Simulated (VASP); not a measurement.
# ZrO2 (Cubic zirconia) with and without spin-orbit coupling, part 3 of 4

What does spin-orbit coupling change in ZrO2 (Cubic zirconia), and what does it cost? All runs use r2SCAN. The start is a cell from a database of measured crystal structures.

VASP 6.6.1, plane waves and PAW; the level of theory is named at each step.

So far. Step 4 (Band structure (r2SCAN + SOC)): The gap is 3.91 eV, indirect, from X to Γ. Spin-orbit coupling moves it by -0.00 eV. The run took 4.2 times the core time, with 36 spinor bands against 25. The valence top at Γ, threefold or sixfold with spin, splits into a fourfold and a twofold level, 0.07 eV apart. Step 5 (Total and projected DOS (r2SCAN)): The gap on this mesh is 4.00 eV, over the 3.91 eV of the band run, since this mesh misses a band edge.

The database entry behind the starting cell differs from later determinations by our own check (about 0.5 % short), so it need not match the best structure at ambient conditions.

### Step 6. Total and projected DOS (r2SCAN + SOC)

This step: r2SCAN, spin-orbit coupling; plane waves and PAW (Zr_sv, O) (VASP 6.6.1).

Here the states are counted by energy and projected on the atoms.

INCAR

```
SYSTEM = ZrO2
PREC = Accurate
ENCUT = 520
EDIFF = 1E-06
NELM = 100
ISMEAR = -5
SIGMA = 0.05
LREAL = .FALSE.
ALGO = Normal
METAGGA = R2SCAN
LASPH = .TRUE.
LNONCOLLINEAR = .TRUE.
MAGMOM = 0 0 0 0 0 0 0 0 0
NBANDS = 36
GGA_COMPAT = .FALSE.
LSORBIT = .TRUE.
LMAXMIX = 4
LORBIT = 11
LWAVE = .FALSE.
LCHARG = .FALSE.
KPAR = 4
NEDOS = 2001
```

POSCAR

```
ZrO2
1.0
    0.0000000000      2.5350000000      2.5350000000
    2.5350000000      0.0000000000      2.5350000000
    2.5350000000      2.5350000000      0.0000000000
Zr O
1 2
Direct
    0.0000000000      0.0000000000      0.0000000000
    0.2500000000      0.2500000000      0.2500000000
    0.7500000000      0.7500000000      0.7500000000
```

KPOINTS

```
Automatic mesh
0
Gamma
7 7 7
0 0 0
```

Potentials, in the order of the species: Zr_sv and O (PBE family, release 64).

The run is started by

```
> mpirun -np 4 vasp_ncl
```

What it wrote:

```text
[... set-up lines as in an earlier step ...]
 entering main loop
       N       E                     dE             d eps       ncg     rms          rms(c)
DAV:   1     0.186533604022E+03    0.18653E+03   -0.13710E+04  1440   0.140E+03
DAV:   2    -0.464039363493E+02   -0.23294E+03   -0.22046E+03  1756   0.397E+02
[... 2 cycles as in an earlier step ...]
DAV:   5    -0.619215249005E+02   -0.12166E-01   -0.12165E-01  1796   0.183E+00    0.263E+01
[... 1 cycle as in an earlier step ...]
DAV:   7    -0.458917493093E+02   -0.19616E+00   -0.14460E+00  1648   0.102E+01    0.502E+00
DAV:   8    -0.459096627678E+02   -0.17913E-01   -0.20292E-01  1728   0.390E+00    0.245E+00
DAV:   9    -0.459143157325E+02   -0.46530E-02   -0.41171E-02  1576   0.225E+00    0.641E-01
[... 1 cycle as in an earlier step ...]
DAV:  11    -0.459141911352E+02    0.14575E-02   -0.24729E-03  1556   0.599E-01    0.173E-01
DAV:  12    -0.459142314241E+02   -0.40289E-04   -0.73302E-04  1800   0.230E-01    0.475E-02
[... 1 cycle as in an earlier step ...]
DAV:  14    -0.459142004213E+02    0.16196E-04   -0.31171E-05  1496   0.448E-02    0.536E-03
DAV:  15    -0.459141996576E+02    0.76367E-06   -0.35146E-06  1608   0.139E-02
   1 F= -.45914200E+02 E0= -.45914200E+02  d E =0.000000E+00  mag=     0.0000    -0.0000     0.0000
```

Run time: 2.3 min. Hardware: 4 MPI ranks of AMD EPYC 7R43, shared host; peak memory 1 GiB; 9.2 min of CPU time.

Parts of OUTCAR (step 6):

```text
   NELECT =      24.0000    total number of electrons

 E-fermi :   6.9690

  Total        0.6922078      0.6922078      0.6922078      0.0000000      0.0000000     -0.0000000
  in kB       34.0395028     34.0395028     34.0395028      0.0000000      0.0000000     -0.0000000
  external PRESSURE =      34.0395028 kB  Pullay stress =       0.0000000 kB

 POSITION                                       TOTAL-FORCE (eV/Angst)
 -----------------------------------------------------------------------------------
      0.00000      0.00000      0.00000         0.000000     -0.000000     -0.000000
      1.26750      1.26750      1.26750        -0.000000      0.000000      0.000000
      3.80250      3.80250      3.80250        -0.000000      0.000000     -0.000000
 -----------------------------------------------------------------------------------
    total drift:                                0.000000      0.000000      0.000000

  FREE ENERGIE OF THE ION-ELECTRON SYSTEM (eV)
  ---------------------------------------------------
  free  energy   TOTEN  =       -45.9141996576 eV

  energy  without entropy=      -45.9141996576  energy(sigma->0) =      -45.91419966

 magnetization (x)
# of ion       s       p       d       tot
------------------------------------------
    1        0.000  -0.000  -0.000  -0.000
    2       -0.000   0.000   0.000   0.000
    3        0.000   0.000   0.000   0.000
--------------------------------------------------
tot         -0.000   0.000  -0.000   0.000

 magnetization (y)
# of ion       s       p       d       tot
------------------------------------------
    1       -0.000  -0.000   0.000  -0.000
    2       -0.000   0.000   0.000  -0.000
    3        0.000   0.000   0.000   0.000
--------------------------------------------------
tot         -0.000  -0.000   0.000  -0.000

 magnetization (z)
# of ion       s       p       d       tot
------------------------------------------
    1        0.000   0.000  -0.000  -0.000
    2        0.000   0.000   0.000   0.000
    3        0.000   0.000   0.000   0.000
--------------------------------------------------
tot          0.000   0.000  -0.000   0.000

[... 17 parts as in an earlier step ...]

[... 2 further parts left out ...]
```

Numbers from this step:

* SCF cycles: 15
* bands: 36
* free energy (TOTEN): -45.91 eV
* Fermi energy: 6.969 eV
* pressure: 3.404 GPa
* gap on the k-mesh: 3.998 eV
* least direct gap on the k-mesh: 4.434 eV

On-site spin-orbit energy by atom:

```csv
atom,on-site spin-orbit energy (eV)
Zr1,-0.126
O2,0.000
O3,0.000
```

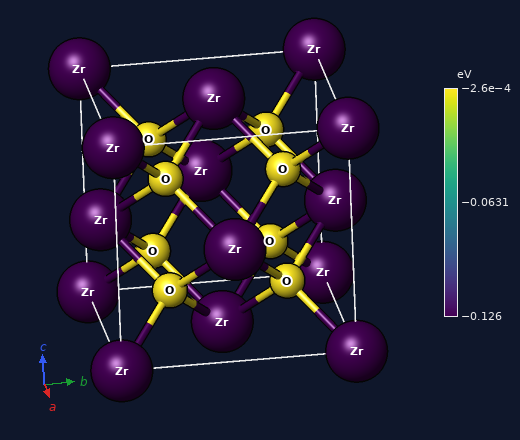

Atoms coloured by on-site spin-orbit energy. Some periodic images of atoms are drawn too.

The density of states has structure finer than the step of the table below, so its rows give means over 1 eV, whole bins alone (the curve runs from -12.0 to 7.22 eV). Peaks (eV: height): total -4.7: 4.77, -1.1: 5.35, 4.7: 8.12, 7.0: 5.17; O p -4.7: 2.30, -4.0: 2.16, -1.1: 3.63, -0.6: 2.79; Zr d -4.7: 0.802, 4.7: 5.26, 5.2: 3.14, 7.0: 3.82; Zr p -4.7: 0.0932, -3.2: 0.0618, -2.1: 0.0601, -1.1: 0.0966; Zr s -5.0: 0.0415, -4.0: 0.112, -3.2: 0.0848, 4.7: 0.103.

States under -12.0 eV and over 7.2 eV are left out. Density of states against energy, zero at the valence-band top; means over each step; values in states/eV/cell:

```csv
energy (eV),total,O p,Zr d,Zr p,Zr s,O s
-7,0,0,0,0,0,0
-6,0.0723,0.0319,0.00685,5.0e-4,0.00427,1.7e-4
-5,2.04,0.972,0.322,0.0352,0.0274,0.00266
-4,2.34,1.24,0.290,0.0374,0.0502,0.00995
-3,1.71,0.981,0.145,0.0334,0.0364,0.0148
-2,2.12,1.33,0.163,0.0371,0.0182,0.0187
-1,3.30,2.27,0.211,0.0546,0.00857,0.00907
0,0.388,0.289,0.0116,0.00208,1.9e-4,0.00121
1,0,0,0,0,0,0
2,0,0,0,0,0,0
3,0,0,0,0,0,0
4,0.283,0.0135,0.212,3.4e-4,8.7e-4,2.7e-4
5,3.70,0.321,2.65,0.0129,0.0254,0.00505
6,3.3e-4,0,0,0,0,0
```

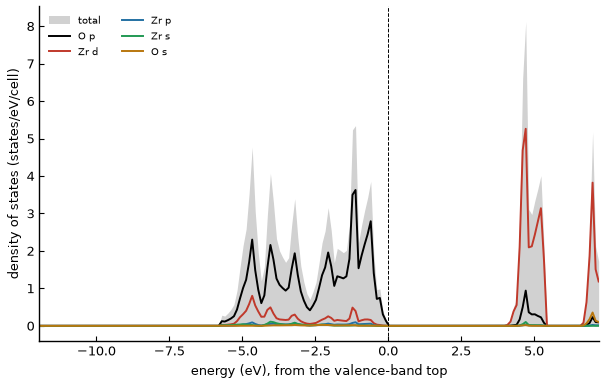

Density of states against energy.

The gap on this mesh is 4.00 eV, over the 3.91 eV of the band run, since this mesh misses a band edge. In the top eV of the valence band the largest shares in the PAW spheres are O p 72 %; in the lowest eV of the conduction band, Zr d 69 % and O p 9 %. The rest lies in smaller channels or between the spheres.

### Step 7. Relaxing cell and atoms (r2SCAN)

This step: r2SCAN; plane waves and PAW (Zr_sv, O) (VASP 6.6.1).

Last, the cell itself: ISIF = 3 frees volume, shape and positions, first without the coupling.

INCAR

```
SYSTEM = ZrO2
PREC = Accurate
ENCUT = 520
EDIFF = 1E-06
NELM = 100
ISMEAR = -1
SIGMA = 0.05
LREAL = .FALSE.
ALGO = Normal
METAGGA = R2SCAN
LASPH = .TRUE.
NBANDS = 18
LORBIT = 11
LWAVE = .FALSE.
LCHARG = .FALSE.
KPAR = 4
IBRION = 2
NSW = 60
ISIF = 3
EDIFFG = -0.01
```

POSCAR is that of step 6.

KPOINTS is that of step 6.

The run is started by

```
> mpirun -np 4 vasp_std
```

What it wrote:

```text
[... set-up lines as in an earlier step ...]
 entering main loop
       N       E                     dE             d eps       ncg     rms          rms(c)
DAV:   1     0.168979205561E+03    0.16898E+03   -0.14556E+04   720   0.139E+03
DAV:   2    -0.517543737190E+02   -0.22073E+03   -0.21490E+03   914   0.372E+02
DAV:   3    -0.614967078696E+02   -0.97423E+01   -0.96998E+01  1004   0.752E+01
DAV:   4    -0.618500143287E+02   -0.35331E+00   -0.35295E+00  1046   0.110E+01
DAV:   5    -0.618556822025E+02   -0.56679E-02   -0.56671E-02   932   0.132E+00    0.256E+01
DAV:   6    -0.456569704809E+02    0.16199E+02   -0.14926E+01   876   0.387E+01    0.721E+00
DAV:   7    -0.458234113351E+02   -0.16644E+00   -0.14080E+00   858   0.962E+00    0.467E+00
DAV:   8    -0.458748272677E+02   -0.51416E-01   -0.50470E-01   750   0.547E+00    0.155E+00
DAV:   9    -0.458507302598E+02    0.24097E-01   -0.14376E-01   760   0.282E+00    0.568E-01
DAV:  10    -0.458512033784E+02   -0.47312E-03   -0.13106E-02   728   0.117E+00    0.514E-01
DAV:  11    -0.458509863527E+02    0.21703E-03   -0.46988E-03   738   0.591E-01    0.729E-02
DAV:  12    -0.458509188315E+02    0.67521E-04   -0.43279E-04   910   0.178E-01    0.605E-02
DAV:  13    -0.458509154216E+02    0.34099E-05   -0.26272E-05   790   0.478E-02    0.533E-03
DAV:  14    -0.458509151943E+02    0.22735E-06   -0.13697E-06   530   0.798E-03
   1 F= -.45850915E+02 E0= -.45850915E+02  d E =-.458509E+02
 curvature:   0.00 expect dE= 0.000E+00 dE for cont linesearch  0.000E+00
 trial: gam= 0.00000 g(F)=  0.128E-47 g(S)=  0.231E-01 ort = 0.000E+00 (trialstep = 0.100E+01)
 search vector abs. value=  0.231E-01
 bond charge predicted
       N       E                     dE             d eps       ncg     rms          rms(c)
DAV:   1    -0.459835144048E+02   -0.13260E+00   -0.50455E+00   774   0.221E+01    0.407E+00
DAV:   2    -0.458720489712E+02    0.11147E+00   -0.44830E-01   860   0.549E+00    0.168E+00
DAV:   3    -0.458444161206E+02    0.27633E-01   -0.65475E-02   934   0.226E+00    0.322E-01
DAV:   4    -0.458432597028E+02    0.11564E-02   -0.14388E-02  1114   0.879E-01    0.312E-01
DAV:   5    -0.458440660328E+02   -0.80633E-03   -0.66414E-04   946   0.193E-01    0.124E-01
DAV:   6    -0.458445559880E+02   -0.48996E-03   -0.10966E-03  1056   0.156E-01    0.314E-02
DAV:   7    -0.458445543108E+02    0.16772E-05   -0.19148E-05   766   0.382E-02    0.132E-02
DAV:   8    -0.458445524922E+02    0.18185E-05   -0.80653E-06   818   0.241E-02    0.326E-03
DAV:   9    -0.458445526134E+02   -0.12115E-06   -0.45607E-07   360   0.634E-03
   2 F= -.45844553E+02 E0= -.45844553E+02  d E =0.636258E-02
 trial-energy change:    0.006363  1 .order    0.006075   -0.023119    0.035270
 step:   0.3889(harm=  0.3959)  dis= 0.00000  next Energy=   -45.855394 (dE=-0.448E-02)
 bond charge predicted
       N       E                     dE             d eps       ncg     rms          rms(c)
DAV:   1    -0.459094806669E+02   -0.64928E-01   -0.18941E+00   766   0.135E+01    0.255E+00
DAV:   2    -0.458649932869E+02    0.44487E-01   -0.15645E-01   808   0.329E+00    0.998E-01
DAV:   3    -0.458549667340E+02    0.10027E-01   -0.25739E-02   924   0.141E+00    0.185E-01
DAV:   4    -0.458547876201E+02    0.17911E-03   -0.43438E-03  1194   0.472E-01    0.197E-01
DAV:   5    -0.458551718416E+02   -0.38422E-03   -0.24660E-04  1082   0.116E-01    0.705E-02
DAV:   6    -0.458553569250E+02   -0.18508E-03   -0.32724E-04  1038   0.912E-02    0.159E-02
DAV:   7    -0.458553569080E+02    0.17017E-07   -0.62182E-06   762   0.219E-02
   3 F= -.45855357E+02 E0= -.45855357E+02  d E =-.444171E-02
 curvature:  -0.20 expect dE=-0.113E-05 dE for cont linesearch -0.113E-05
 trial: gam= 0.00000 g(F)=  0.324E-47 g(S)=  0.569E-05 ort =-0.363E-03 (trialstep = 0.878E+00)
 search vector abs. value=  0.569E-05
 reached required accuracy - stopping structural energy minimisation
```

Wall time 59 s (4 MPI ranks); peak memory 0.53 GiB; 3.9 min of CPU time.

Parts of OUTCAR (step 7):

```text
   k-points           NKPTS =     20   k-points in BZ     NKDIM =     20   number of bands    NBANDS=     18

   NELECT =      24.0000    total number of electrons

 E-fermi :   8.0572

 k-point     1 :       0.0000    0.0000    0.0000
  band No.  band energies     occupation
    ...
      8       1.5909      2.00000
      9       1.5909      2.00000
     10       6.3542      2.00000
     11       6.3542      2.00000
     12       6.3542      2.00000
     13      10.7690      0.00000
     14      10.7690      0.00000
     15      14.0700      0.00000
     16      16.8600      0.00000
     17      16.8600      0.00000
    ...

  Total       -0.0108603     -0.0108603     -0.0108603     -0.0000000     -0.0000000      0.0000000
  in kB       -0.5271792     -0.5271792     -0.5271792     -0.0000000     -0.0000000      0.0000000
  external PRESSURE =      -0.5271792 kB  Pullay stress =       0.0000000 kB

 POSITION                                       TOTAL-FORCE (eV/Angst)
 -----------------------------------------------------------------------------------
      0.00000      0.00000      0.00000         0.000000     -0.000000     -0.000000
      1.27299      1.27299      1.27299        -0.000000     -0.000000     -0.000000
      3.81896      3.81896      3.81896         0.000000      0.000000      0.000000
 -----------------------------------------------------------------------------------
    total drift:                                0.000000      0.000000      0.000000

  FREE ENERGIE OF THE ION-ELECTRON SYSTEM (eV)
  ---------------------------------------------------
  free  energy   TOTEN  =       -45.8553569080 eV

  energy  without entropy=      -45.8553569080  energy(sigma->0) =      -45.85535691

 reached required accuracy - stopping structural energy minimisation

[... 6 parts as in an earlier step ...]

[... 10 further parts left out ...]
```

CONTCAR:

```
ZrO2
   1.00000000000000
     0.0000000000000000    2.5459756865194083    2.5459756865194083
     2.5459756865194083   -0.0000000000000000    2.5459756865194083
     2.5459756865194083    2.5459756865194083    0.0000000000000000
  Zr              O
     1     2
Direct
     0.0000000000000000    0.0000000000000000    0.0000000000000000
     0.2500000000000000    0.2500000000000000    0.2500000000000000
     0.7500000000000000    0.7500000000000000    0.7500000000000000
```

The run keeps the 48 symmetry operations of its start, so it cannot find a distortion of lower symmetry.

Relaxation path:

```csv
step,energy less that of the first step (eV),largest force (eV/Å),pressure (GPa),volume (Å³)
1,0.0000,0.0000,3.40,32.58
2,0.0064,0.0000,-5.02,33.68
3,-0.0044,0.0000,-0.05,33.01
```

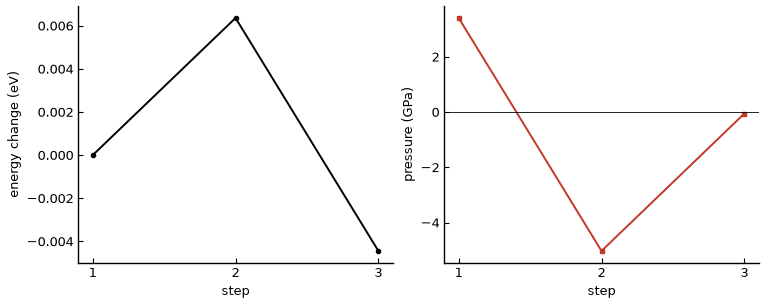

Energy and pressure along the relaxation.

```csv
"conventional cell, symmetrised",before,after,change
a (Å),5.070,5.092,+0.4 %
b (Å),5.070,5.092,+0.4 %
c (Å),5.070,5.092,+0.4 %
volume (Å³/atom),10.86,11.00,+1.3 %
```

The relaxed structure:

```cif
data_structure
_symmetry_space_group_name_H-M 'P 1'
_symmetry_Int_Tables_number 1
_cell_length_a 3.6006
_cell_length_b 3.6006
_cell_length_c 3.6006
_cell_angle_alpha 60.000
_cell_angle_beta 60.000
_cell_angle_gamma 60.000
_cell_volume 33.01
loop_
_atom_site_label
_atom_site_type_symbol
_atom_site_fract_x
_atom_site_fract_y
_atom_site_fract_z
_atom_site_occupancy
Zr1 Zr 0.00000 0.00000 0.00000 1
O2 O 0.25000 0.25000 0.25000 1
O3 O 0.75000 0.75000 0.75000 1
```

This step gave:

```
bands                           : 18
free energy (TOTEN)             : -45.86 eV
Fermi energy                    : 8.057 eV
pressure                        : -0.05272 GPa
SCF cycles over all ionic steps : 30
gap on the k-mesh               : 3.957 eV
least direct gap on the k-mesh  : 4.415 eV
```

It ends with forces that vanish by symmetry and a pressure of -0.05 GPa.

[end of part 3 of 4]

[Lines on the potential files, build, host, timing and source positions are cut from VASP's logs without a mark.]

[Logs are printed without paths, hosts, clocks, repeated set-up lines and the standing remarks that a program may print on its own settings, such as how far it seeks lower states.]

[Hosts, paths, dates, database ids (printed as entryN), source tags and the programs' standing remarks are cut or masked in the printed files.]

[A measured line is paired with the nearest computed mode of its activity, which favours agreement.]

[In band tables of VASP the shares of atoms and orbitals are scaled to a sum of 1 inside the atoms' spheres.]
